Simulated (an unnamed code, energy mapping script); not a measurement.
# CrSBr: energy mapping under PBE+U (3.5 eV)

Aim: the exchange couplings of CrSBr from the energies of a few collinear orders, and the ordering temperature that they give.

Method: PBE with U = 3.5 eV on Cr d, ortho-atomic projectors; plane waves, U on orthogonalised atomic orbitals unless named otherwise, collinear spin, no spin–orbit coupling, in the unnamed code.

## Step 1: The structure

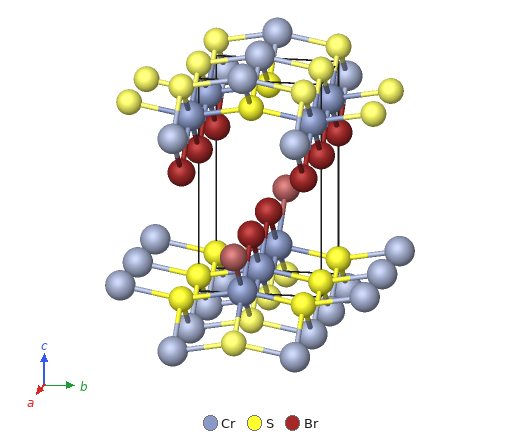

The cell as given, slightly off an axis (chromium light blue, sulfur yellow, bromine red). 2×1×1 cells are drawn. Some periodic images of atoms are drawn too.

The cell comes from a database of computed structures, and need not be the one that the compound takes in experiment.

The U corrects the self-interaction that lets semilocal functionals spread d and f electrons too far. Its value here is typed, not computed.

## Step 2: A first run with parallel moments

One run in the crystal's own cell, under PBE with U = 3.15 eV on Cr d, ortho-atomic projectors, shows which elements keep a moment. Transition or f elements with 0.3 μB or more enter the spin model; moments induced on other atoms do not.

Contents of input.yaml:

```yaml
crystal:
  lattice:
    - [3.54045614, 0.0, 0.0]
    - [0.0, 4.75547185, 0.0]
    - [0.0, 0.0, 8.39404235]
  atoms:
    - { symbol: Cr, position: [0.5, 0.0, 0.8787434], spin: 3.0 }
    - { symbol: Cr, position: [0.0, 0.5, 0.1212566], spin: 3.0 }
    - { symbol: S, position: [0.5, 0.5, 0.92950143] }
    - { symbol: S, position: [0.0, 0.0, 0.07049857] }
    - { symbol: Br, position: [0.0, 0.0, 0.66595786] }
    - { symbol: Br, position: [0.5, 0.5, 0.33404214] }
magnetization:
  spin_polarized: true
kpoints:
  mp_grid: { grid: [7, 6, 3] }
hamiltonian:
  xc: pbe
  hubbard:
    sites: [{ species: Cr, l: d, u_eff: 3.15 }]
    projectors: ortho-atomic
scf:
  occupations: { method: fermi_dirac, width: 0.05 }
output:
  eigenvalues: true
```

Started as:

```console
$ dft run input.yaml --threads 4 --pin off --max-ram 14336MiB --backend cpu --events-out ev --progress --plain --runs-dir out
```

Numbers of over 12 decimals in the logs are rounded to 6 here.

The log of the run:

```text
Engine: dft, aarch64-unknown-linux-gnu
Pseudopotentials: kind: paw
Pseudopotential: Cr, paw, valence charge 14, recommended cutoff 420 eV (normal), Cr.paw
Pseudopotential: S, paw, valence charge 6, recommended cutoff 420 eV (normal), S.paw
Pseudopotential: Br, paw, valence charge 7, recommended cutoff 420 eV (normal), Br.paw
Functional definition: PBE
  parameter kappa = 0.804
  parameter beta = 0.066725
  exchange = pbe_x(kappa = kappa, mu = beta*pi^2/3)
  correlation = pbe_c(beta = beta)
Crystal: 6 atoms, lattice volume = 141.327 Å³
Basis set: ecut = 420 eV, 2721 PW (Γ)
Bands: 36, of which v1, the nominal top of the filled ones, is band 27 counted from 1 (26 counted from 0)
Symmetry: 8 space group operations
Space group: Pmmn (ITA 59), of the structure as read, at distance tolerance 5.2e-5 Å
Magnetic group: BNS 59.405 (UNI 503), of the structure as read, at distance tolerance 5.2e-5 Å
k-points: 32 of 126
Non-local potential: Cr, projectors of the file, l = 0: 3, l = 1: 2, l = 2: 3, l = 3: 1
Non-local potential: S, projectors of the file, l = 0: 2, l = 1: 2, l = 2: 2
Non-local potential: Br, projectors of the file, l = 0: 2, l = 1: 2, l = 2: 2
PAW form: soft (Blöchl's): semilocal exchange-correlation on the pseudo side does not see the compensation charge
PAW one-centre angular grid: Cr, 590 points (default); XC on 64 Gauss nodes
PAW one-centre angular grid: S, 110 points (default); XC on 64 Gauss nodes
PAW one-centre angular grid: Br, 110 points (default); XC on 64 Gauss nodes
Initial density: superposition of atomic densities (chi_scale 0.1, normalization cell, long waves kept (reshape's long-wave potential 0.92 eV rms))
Starting moments: Σ|m| = 6 μB on 2 of 6 sites
Initial wavefunctions: pseudopotential atomic-orbital guess
Functional: x = pbe(κ = 0.804, μ = 0.219515), c = pbe(β = 0.066725)
SCF iter   1: F=—  HF=-14132.608580 eV  |F-HF|=—  |Δ(HF+E_count)|=         —  Δρ=7.07e-2 (↑7.07e-2 ↓3.83e-2)  dr2=7.98e1  dr2_m=7.40e-1  M=6.005 μB ∫|m|=8.560 μB  β_m=1.00  ethr=3.10e-3  ⟨swp⟩=9.9  Hψ=11808  notcnv=0
preconditioner: auto → Kerker (q_TF=auto, 2.324 Å⁻¹)  [metal: Δε(μ)=0.039 eV  Ē_g=8.135 eV  σ=0.050 eV  W_gap=0.19  n_scr=30 (ndim 8)  ℏωp=19.3 eV  f_vac=0.092  D(μ)=1.85/eV (n_scr^D=10)]
spin=Collinear: Kerker preconditioning applied to the charge; magnetization (m = ρ↑ − ρ↓) channel mixes plain (no charge-response kernel on spin).
SCF iter   2: F=—  HF=-14128.921207 eV  |F-HF|=—  |Δ(HF+E_count)|=    3.69e0  Δρ=3.17e-2 (↑3.17e-2 ↓2.35e-2)  dr2=1.78e1  dr2_m=1.66e-1  M=6.000 μB ∫|m|=8.118 μB  β_m=0.30  ethr=3.10e-3  ⟨swp⟩=3.3  Hψ=5341  notcnv=0  defer=63
[...]
SCF iter  17: F=—  HF=-14126.892344 eV  |F-HF|=—  |Δ(HF+E_count)|=   1.89e-3  Δρ=4.88e-4 (↑4.13e-4 ↓4.88e-4)  dr2=2.18e-5  dr2_m=2.53e-4  M=6.000 μB ∫|m|=7.460 μB  β_m=0.82  ethr=2.38e-8  ⟨swp⟩=3.0  Hψ=4866  notcnv=0  defer=100
SCF iter  18: F=—  HF=-14126.893097 eV  |F-HF|=—  |Δ(HF+E_count)|=   7.53e-4  Δρ=1.28e-4 (↑1.28e-4 ↓6.15e-5)  dr2=1.42e-5  dr2_m=1.01e-5  M=6.000 μB ∫|m|=7.409 μB  β_m=0.89  ethr=2.38e-8  ⟨swp⟩=3.1  Hψ=5004  notcnv=0  defer=100
SCF iter  19: F=—  HF=-14126.893108 eV  |F-HF|=—  |Δ(HF+E_count)|=   1.07e-5  Δρ=5.36e-5 (↑5.36e-5 ↓3.51e-5)  dr2=1.19e-5  dr2_m=2.64e-7  M=6.000 μB ∫|m|=7.406 μB  β_m=0.95  ethr=2.38e-8  ⟨swp⟩=2.0  Hψ=3942  notcnv=0  defer=100
SCF iter  20: F=—  HF=-14126.893107 eV  |F-HF|=—  |Δ(HF+E_count)|=   1.20e-6  Δρ=1.14e-5 (↑1.14e-5 ↓8.46e-6)  dr2=5.73e-7  dr2_m=2.13e-8  M=6.000 μB ∫|m|=7.405 μB  β_m=0.97  ethr=2.20e-8  ⟨swp⟩=1.7  Hψ=2722  notcnv=0  defer=100
SCF iter  21: F=-14126.893107 eV  HF=-14126.893107 eV  |F-HF|=5.53e-10  |Δ(HF+E_count)|=   1.95e-8  Δρ=2.11e-6 (↑2.11e-6 ↓1.91e-6)  dr2=4.71e-8  dr2_m=2.03e-9  M=6.000 μB ∫|m|=7.405 μB  ethr=1.85e-10  ⟨swp⟩=9.4  Hψ=9523  notcnv=0
SCF 1 converged in 21 iterations: F = -14126.893107 eV  dr2 = 4.71e-8
[...]
SCF converged after 21 iterations
Magnetization: 6.0000 μB (30.0000 up, 24.0000 down)
Absolute magnetization: 7.4017 μB (∫|ρ↑−ρ↓|, with the PAW one-centre terms)
Spin contamination: 0.2848 ħ² per cell (⟨S²⟩ above its minimum at these occupations)
Per-site moments (μB) at R_I (Å): [(2.915013, 0.986946), (2.915013, 0.986946), (-0.206070, 0.986946), (-0.206070, 0.986946), (-0.058500, 1.037335), (-0.058500, 1.037335)]
Free energy (F): -14126.893107 eV
Harris-Foulkes:  -14126.893107 eV  (|F-HF|=5.53e-10)
Internal energy: -14126.893028 eV  (E = F + TS)
E sigma→0 (E₀):  -14126.893067 eV
Entropy (-TS):   -0.000079 eV (-0.013 meV/atom)
Fermi energy:    5.421080 eV
--- Per-component energies (eV) ---
  E_band       = -699.178447
  E_kinetic    = 1162.665385
  E_local      = -6825.097914  (includes V_loc(G=0)·N_el)
  E_nonlocal   = 361.106950
  E_hartree    = 2930.521453
  E_xc         = -1000.241868
  E_vxc        = -735.052557  (∫ρ·V_xc dr)
  E_hubbard    = 3.477734  (on-site DFT+U / exact-exchange correction)
  E_vhub       = -7.792012  (the Hubbard potential's part of the band-sum identity)
  E_paw        = -8088.074968  (= ΣΔE_a)
  E_vpaw       = -516.044546  (= ΣTr[D̂ρ^β])
  E_aug_tail   = 0.000752  (compensation charges beyond the density's cutoff)
  E_ewald      = -2671.250551
  E_smearing   = -0.000079  (= −TS)
  E_closure    = -0.000000  (closes the sum)
  Σ components = -14126.893107   (vs F -14126.893107, Δ=0.00e0)
--- Band table (eV; the first three rows and the last of 64) ---
  k-point 0 ↑: bands = [... 23 lower, 3.0418, 3.4782, 3.8156, 4.4471, 4.6855, 4.9386, 5.1457, 5.8924, ... 5 higher]
  k-point 1 ↑: bands = [... 23 lower, 3.2363, 3.5453, 3.6870, 4.1635, 4.8513, 4.8634, 5.0721, 5.7757, ... 5 higher]
  k-point 2 ↑: bands = [... 23 lower, 3.0616, 3.5885, 3.6500, 4.3184, 4.4484, 4.6522, 4.9036, 6.2860, ... 5 higher]
  k-point 31 ↓: bands = [... 23 lower, 3.8584, 8.3930, 8.3930, 8.8459, 8.8459, 9.0435, 9.0435, 9.4681, ... 5 higher]
Occupation matrices written to <dir>
```

Elapsed: 11 s, on 4 threads of Arm Neoverse V1, shared host; peak memory 0.66 GiB.

The column dr2 measures how far the density is from self-consistency, as an energy; F and HF (Harris–Foulkes) agree once it is small.

Spin moment in the sphere by atom:

| atom | spin moment in the sphere (μB) |
| --- | --- |
| Cr1 | 2.92 |
| Cr2 | 2.92 |
| S3 | -0.21 |
| S4 | -0.21 |
| Br5 | -0.06 |
| Br6 | -0.06 |

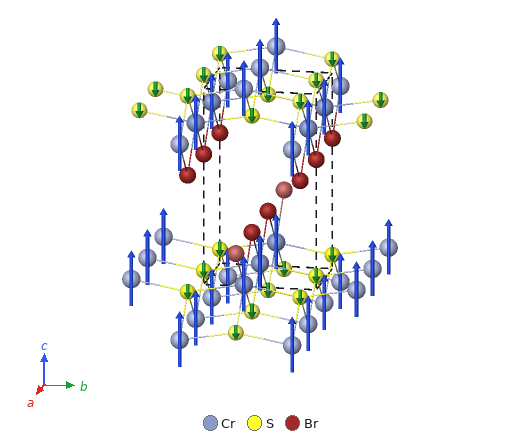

Spin moment in the sphere as arrows, the longest 2.92 μB. Up and down stand for the sign. Arrows give size and sign along the axis of quantisation, drawn up and down the page. Each arrow also spans its atom, so small moments look longer than they are. The two directions have two colours. 2×1×1 cells are drawn. Some periodic images of atoms are drawn too.

The run ends ferromagnetic; Cr carries the moments.

## Step 3: A run to fix the orbital filling

A corrected shell can settle in several orbital fillings. One parallel run, with an occupation width a fifth wider than the orders use, therefore is to supply the occupation matrices. All orders start from them.

Changes to input.yaml since step 2:

```diff
@@ -19,6 +19,6 @@
   hubbard:
-    sites: [{ species: Cr, l: d, u_eff: 3.15 }]
+    sites: [{ species: Cr, l: d, u_eff: 3.5 }]
     projectors: ortho-atomic
 scf:
-  occupations: { method: fermi_dirac, width: 0.05 }
+  occupations: { method: fermi_dirac, width: 0.06 }
 output:
```

The log of the run:

```text
[...]
Crystal: 6 atoms, lattice volume = 141.327 Å³
Basis set: ecut = 420 eV, 2721 PW (Γ)
Bands: 36, of which v1, the nominal top of the filled ones, is band 27 counted from 1 (26 counted from 0)
Symmetry: 8 space group operations
[...]
k-points: 32 of 126
[...]
Starting moments: Σ|m| = 6 μB on 2 of 6 sites
[...]
SCF iter   1: F=—  HF=-14132.157281 eV  |F-HF|=—  |Δ(HF+E_count)|=         —  Δρ=7.21e-2 (↑7.21e-2 ↓3.70e-2)  dr2=7.89e1  dr2_m=8.53e-1  M=6.018 μB ∫|m|=8.745 μB  β_m=1.00  ethr=3.10e-3  ⟨swp⟩=9.7  Hψ=11715  notcnv=0
[...]
SCF iter  21: F=-14126.509431 eV  HF=-14126.509431 eV  |F-HF|=9.53e-9  |Δ(HF+E_count)|=   1.32e-7  Δρ=4.60e-6 (↑4.60e-6 ↓1.98e-6)  dr2=8.70e-8  dr2_m=5.44e-9  M=6.000 μB ∫|m|=7.511 μB  ethr=1.85e-10  ⟨swp⟩=10.1  Hψ=8701  notcnv=0
SCF 1 converged in 21 iterations: F = -14126.509431 eV  dr2 = 8.70e-8
[...]
SCF converged after 21 iterations
Magnetization: 6.0000 μB (30.0000 up, 24.0000 down)
Absolute magnetization: 7.5069 μB (∫|ρ↑−ρ↓|, with the PAW one-centre terms)
[...]
Per-site moments (μB) at R_I (Å): [(2.940643, 0.986946), (2.940643, 0.986946), (-0.220267, 0.986946), (-0.220267, 0.986946), (-0.066556, 1.037335), (-0.066556, 1.037335)]
Free energy (F): -14126.509431 eV
[...]
Internal energy: -14126.509100 eV  (E = F + TS)
E sigma→0 (E₀):  -14126.509265 eV
Entropy (-TS):   -0.000330 eV (-0.055 meV/atom)
Fermi energy:    5.396805 eV
[...]
--- Band table (eV; the first three rows and the last of 64) ---
  k-point 0 ↑: bands = [... 23 lower, 2.9498, 3.4826, 3.7811, 4.4418, 4.6362, 4.9438, 5.1445, 5.8651, ... 5 higher]
  k-point 1 ↑: bands = [... 23 lower, 3.2095, 3.5490, 3.6394, 4.1547, 4.8231, 4.8677, 5.0601, 5.7440, ... 5 higher]
  k-point 2 ↑: bands = [... 23 lower, 2.9718, 3.5463, 3.6402, 4.2750, 4.4346, 4.6496, 4.9035, 6.2530, ... 5 higher]
  k-point 31 ↓: bands = [... 23 lower, 3.8672, 8.5276, 8.5276, 8.9746, 8.9746, 9.1758, 9.1758, 9.5603, ... 5 higher]
Occupation matrices written to <dir>
```

The job ended after 12 s (4 threads; peak memory 0.64 GiB).

Read from the output:

```yaml
final_state: ferromagnetic
electrons_in_the_corrected_shells: 4.673, 4.673 e
largest_moment: 2.941 μB
```

## Step 4: Order 1: parallel, cell A of 12 atoms

The parallel order is the zero of energy for this cell and mesh.

Contents of input.yaml:

```yaml
crystal:
  lattice:
    - [0.0, 4.75547185, 0.0]
    - [7.08091228, 0.0, 0.0]
    - [-3.54045614, 0.0, -8.39404235]
  atoms:
    - { symbol: Cr, position: [0.0, 0.8106283, 0.1212566], spin: 3.0 }
    - { symbol: Cr, position: [0.0, 0.3106283, 0.1212566], spin: 3.0 }
    - { symbol: Cr, position: [0.5, 0.9393717, 0.8787434], spin: 3.0 }
    - { symbol: Cr, position: [0.5, 0.4393717, 0.8787434], spin: 3.0 }
    - { symbol: S, position: [0.5, 0.785249285, 0.07049857] }
    - { symbol: S, position: [0.5, 0.285249285, 0.07049857] }
    - { symbol: S, position: [0.0, 0.964750715, 0.92950143] }
    - { symbol: S, position: [0.0, 0.464750715, 0.92950143] }
    - { symbol: Br, position: [0.0, 0.66702107, 0.33404214] }
    - { symbol: Br, position: [0.0, 0.16702107, 0.33404214] }
    - { symbol: Br, position: [0.5, 0.08297893, 0.66595786] }
    - { symbol: Br, position: [0.5, 0.58297893, 0.66595786] }
magnetization:
  spin_polarized: true
kpoints:
  mp_grid: { grid: [6, 4, 4] }
hamiltonian:
  xc: pbe
  hubbard:
    sites:
      - { species: Cr, l: d, u_eff: 3.5 }
      - { site: 0, l: d, u_eff: 3.5, starting_ns: [{ spin: up, occupation_matrix: cr1_major }, { spin: down, occupation_matrix: cr1_minor }] }
      - { site: 1, l: d, u_eff: 3.5, starting_ns: [{ spin: up, occupation_matrix: cr1_major }, { spin: down, occupation_matrix: cr1_minor }] }
      - { site: 2, l: d, u_eff: 3.5, starting_ns: [{ spin: up, occupation_matrix: cr2_major }, { spin: down, occupation_matrix: cr2_minor }] }
      - { site: 3, l: d, u_eff: 3.5, starting_ns: [{ spin: up, occupation_matrix: cr2_major }, { spin: down, occupation_matrix: cr2_minor }] }
    projectors: ortho-atomic
    occupation_matrices:
      cr1_major:
        matrix:
          - [0.863, 0.0, 0.0, -0.213, 0.0]
          - [0.0, 0.536, 0.0, 0.0, 0.0]
          - [0.0, 0.0, 0.981, 0.0, 0.0]
          - [-0.213, 0.0, 0.0, 0.623, 0.0]
          - [0.0, 0.0, 0.0, 0.0, 0.988]
      cr1_minor:
        matrix:
          - [0.103, 0.0, 0.0, 0.078, 0.0]
          - [0.0, 0.256, 0.0, 0.0, 0.0]
          - [0.0, 0.0, 0.061, 0.0, 0.0]
          - [0.078, 0.0, 0.0, 0.203, 0.0]
          - [0.0, 0.0, 0.0, 0.0, 0.061]
      cr2_major:
        matrix:
          - [0.863, 0.0, 0.0, -0.213, 0.0]
          - [0.0, 0.536, 0.0, 0.0, 0.0]
          - [0.0, 0.0, 0.981, 0.0, 0.0]
          - [-0.213, 0.0, 0.0, 0.623, 0.0]
          - [0.0, 0.0, 0.0, 0.0, 0.988]
      cr2_minor:
        matrix:
          - [0.103, 0.0, 0.0, 0.078, 0.0]
          - [0.0, 0.256, 0.0, 0.0, 0.0]
          - [0.0, 0.0, 0.061, 0.0, 0.0]
          - [0.078, 0.0, 0.0, 0.203, 0.0]
          - [0.0, 0.0, 0.0, 0.0, 0.061]
scf:
  occupations: { method: fermi_dirac, width: 0.05 }
output:
  eigenvalues: true
  write_density: true
  write_potential: true
  elf: true
  volumetric_format: npy
```

The log of the run:

```text
[...]
Crystal: 12 atoms, lattice volume = 282.653 Å³
Basis set: ecut = 420 eV, 5497 PW (Γ)
Bands: 72, of which v1, the nominal top of the filled ones, is band 54 counted from 1 (53 counted from 0)
Symmetry: 16 space group operations
[...]
k-points: 28 of 96
[...]
Starting moments: Σ|m| = 12 μB on 4 of 12 sites
[...]
SCF iter   1: F=—  HF=-28263.787593 eV  |F-HF|=—  |Δ(HF+E_count)|=         —  Δρ=5.96e-2 (↑5.96e-2 ↓3.48e-2)  dr2=1.22e2  dr2_m=1.30e0  M=12.015 μB ∫|m|=16.716 μB  β_m=1.00  ethr=3.10e-3  ⟨swp⟩=10.6  Hψ=19463  notcnv=0
[...]
SCF iter  11: F=—  HF=-28253.013672 eV  |F-HF|=—  |Δ(HF+E_count)|=   4.04e-3  Δρ=5.05e-4 (↑4.84e-4 ↓5.05e-4)  dr2=3.70e-4  dr2_m=5.41e-4  M=12.000 μB ∫|m|=15.150 μB  β_m=0.30  ethr=6.28e-6  ⟨swp⟩=2.0  Hψ=5408  notcnv=0  defer=408
[...]
spin-set hold released at iteration 11 (site moments contracting): the magnetisation degrees of freedom join the quasi-Newton model from the next iteration; the mixer history was flushed
SCF iter  12: F=—  HF=-28253.015567 eV  |F-HF|=—  |Δ(HF+E_count)|=   1.89e-3  Δρ=5.39e-4 (↑5.39e-4 ↓4.08e-4)  dr2=3.89e-4  dr2_m=5.30e-4  M=12.000 μB ∫|m|=15.130 μB  β_m=0.65  ethr=3.43e-7  ⟨swp⟩=2.1  Hψ=5317  notcnv=0  defer=408
[...]
SCF iter  18: F=-28253.019262 eV  HF=-28253.019262 eV  |F-HF|=1.56e-8  |Δ(HF+E_count)|=   1.51e-8  Δρ=1.59e-6 (↑1.59e-6 ↓8.05e-7)  dr2=3.08e-8  dr2_m=5.75e-10  M=12.000 μB ∫|m|=15.019 μB  ethr=9.26e-11  ⟨swp⟩=13.9  Hψ=16435  notcnv=0
SCF 1 converged in 18 iterations: F = -28253.019262 eV  dr2 = 3.08e-8
[...]
SCF converged after 18 iterations
Magnetization: 12.0000 μB (60.0000 up, 48.0000 down)
Absolute magnetization: 15.0115 μB (∫|ρ↑−ρ↓|, with the PAW one-centre terms)
[...]
Per-site moments (μB) at R_I (Å): [(2.940464, 0.986946), (2.940464, 0.986946), (2.940464, 0.986946), (2.940464, 0.986946), (-0.220177, 0.986946), (-0.220177, 0.986946), (-0.220177, 0.986946), (-0.220177, 0.986946), (-0.066487, 1.037335), (-0.066487, 1.037335), (-0.066487, 1.037335), (-0.066487, 1.037335)]
Free energy (F): -28253.019262 eV
[...]
Internal energy: -28253.019067 eV  (E = F + TS)
E sigma→0 (E₀):  -28253.019165 eV
Entropy (-TS):   -0.000195 eV (-0.016 meV/atom)
Fermi energy:    5.401515 eV
[...]
--- Specified on-site occupations, and those of the state reported ---
  electrons in the specified blocks: 18.7000 specified, 18.6939 found
  site 0 (l=d) ↑: largest change of an orbital's occupation 0.0005; electrons 3.9910 specified, 3.9903 found; spectral distance 0.0007
[...]
site 0 (l=d) ↓: largest change of an orbital's occupation 0.0005; electrons 0.6840 specified, 0.6832 found; spectral distance 0.0006
[...]
--- Band table (eV; the first three rows and the last of 56) ---
  k-point 0 ↑: bands = [... 50 lower, 3.4825, 3.6488, 3.6488, 3.7810, 4.4418, 4.4680, 4.4680, 4.6360, ... 14 higher]
  k-point 1 ↑: bands = [... 50 lower, 3.5264, 3.6636, 3.6636, 3.6842, 4.2618, 4.4568, 4.4568, 4.7549, ... 14 higher]
  k-point 2 ↑: bands = [... 50 lower, 3.5719, 3.5957, 3.6787, 3.6787, 4.0261, 4.4453, 4.4453, 4.8413, ... 14 higher]
  k-point 27 ↓: bands = [... 50 lower, 8.6155, 8.6155, 8.7470, 8.7470, 8.7618, 8.7618, 9.1355, 9.1355, ... 14 higher]
Occupation matrices written to <dir>
```

Wall time 44 s (4 threads); peak memory 1.5 GiB; 2.8 min of CPU time.

Spin moment in the sphere by atom:

| atom | spin moment in the sphere (μB) |
| --- | --- |
| Cr1 | 2.94 |
| Cr2 | 2.94 |
| Cr3 | 2.94 |
| Cr4 | 2.94 |
| S5 | -0.22 |
| S6 | -0.22 |
| S7 | -0.22 |
| S8 | -0.22 |
| Br9 | -0.07 |
| Br10 | -0.07 |
| Br11 | -0.07 |
| Br12 | -0.07 |

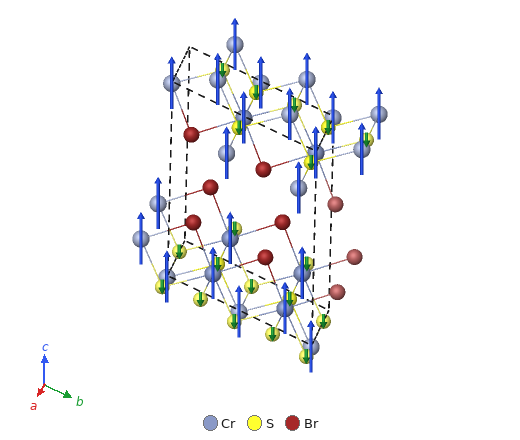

Spin moment in the sphere as arrows, the longest 2.94 μB. Up and down stand for the sign. Arrows give size and sign along the axis of quantisation, drawn up and down the page. Each arrow also spans its atom, so small moments look longer than they are. The two directions have two colours. Some periodic images of atoms are drawn too.

The run ends ferromagnetic.

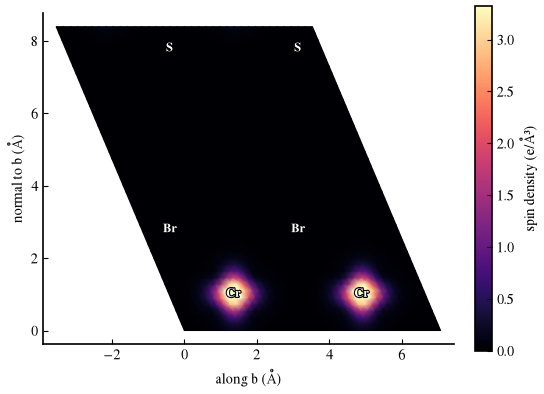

Spin density in the bc plane at fractional x = 0.000, with atoms of Cr and S and Br within 0.2 Å of it. The map starts off the cell's origin, so that atoms lie inside it.

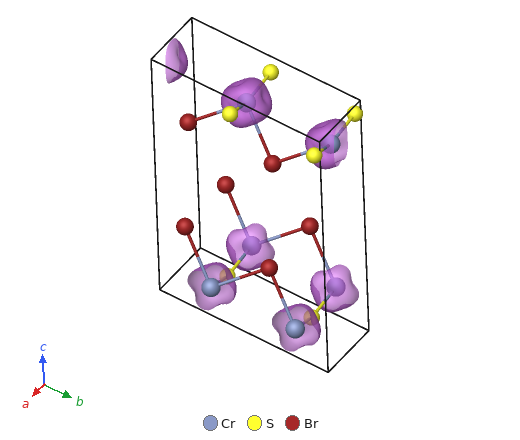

Surface of spin density = 0.19 e/Å³, which holds about 70 % of the integral of its size.

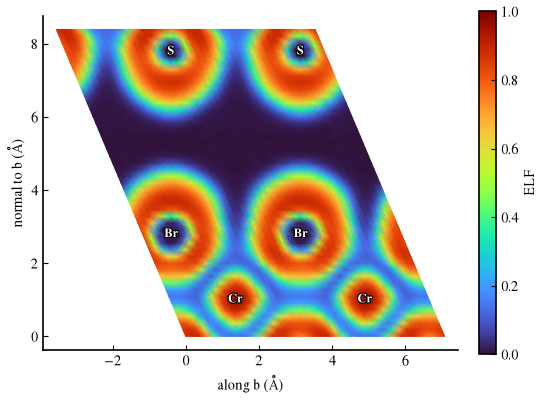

ELF in the bc plane at fractional x = 0.000, with atoms of Cr and S and Br within 0.2 Å of it. It is the smooth field of the valence electrons, not physical close to the nuclei. The map starts off the cell's origin, so that atoms lie inside it.

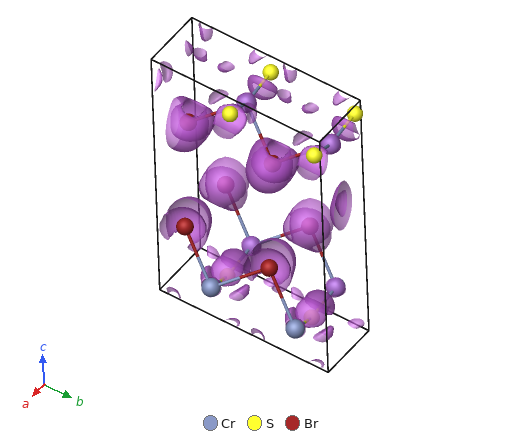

Surface of ELF = 0.85.

[end of part 1 of 3]

[Logs and program files are shortened in this print: banners, set-up blocks, solver, clock and traceback lines can be left out without a mark of their own.]

[Logs are printed without paths, hosts, clocks, repeated set-up lines and the standing remarks that a program may print on its own settings, such as how far it seeks lower states.]

[Hosts, paths, dates, database ids (printed as entryN), source tags and the programs' standing remarks are cut or masked in the printed files.]

[Where a cell is said to come from a database of computed structures, the database is the Materials Project.]
